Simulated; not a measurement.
# Phonon branches of Ra

Ra (space group Im3̄m, No. 229); a = 5.148 Å. Frequencies computed with PBEsol from force constants that density-functional perturbation theory gave on 4 × 4 × 4 wavevectors (a plane-wave cutoff of 540 eV and 12 × 12 × 12 k-points). The density of states beside it is slightly smoothed.

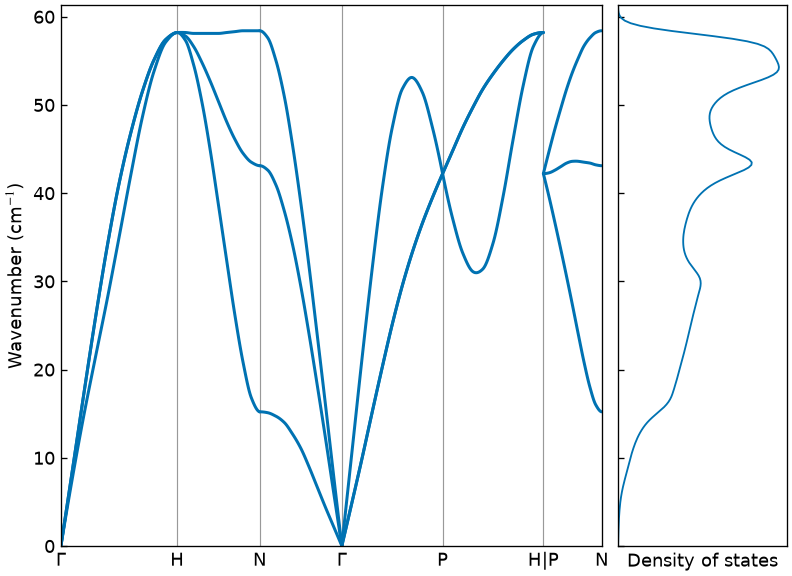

One atom in the primitive cell leaves just the three acoustic branches. On the lines shown the spectrum ends at 58.4 cm⁻¹, at H and N. Half of the modes lie below 42.0 cm⁻¹. Along Γ–P, for example, the two lowest branches coincide: they are the transverse acoustic pair, which reaches 42.2 cm⁻¹ at P.

| point | frequencies (cm⁻¹) |
| --- | --- |
| Γ | 0.0 (3×) |
| H | 58.2 (3×) |
| N | 15.2, 43.1, 58.4 |
| P | 42.2 (3×) |

Measured cost: 54 s on 8 threads of AMD EPYC 9R45 (Zen 5), shared host (DFPT phonons, PBEsol, Ra, 1 atom, k-mesh 12×12×12, cutoff 540 eV, q-mesh 4×4×4).
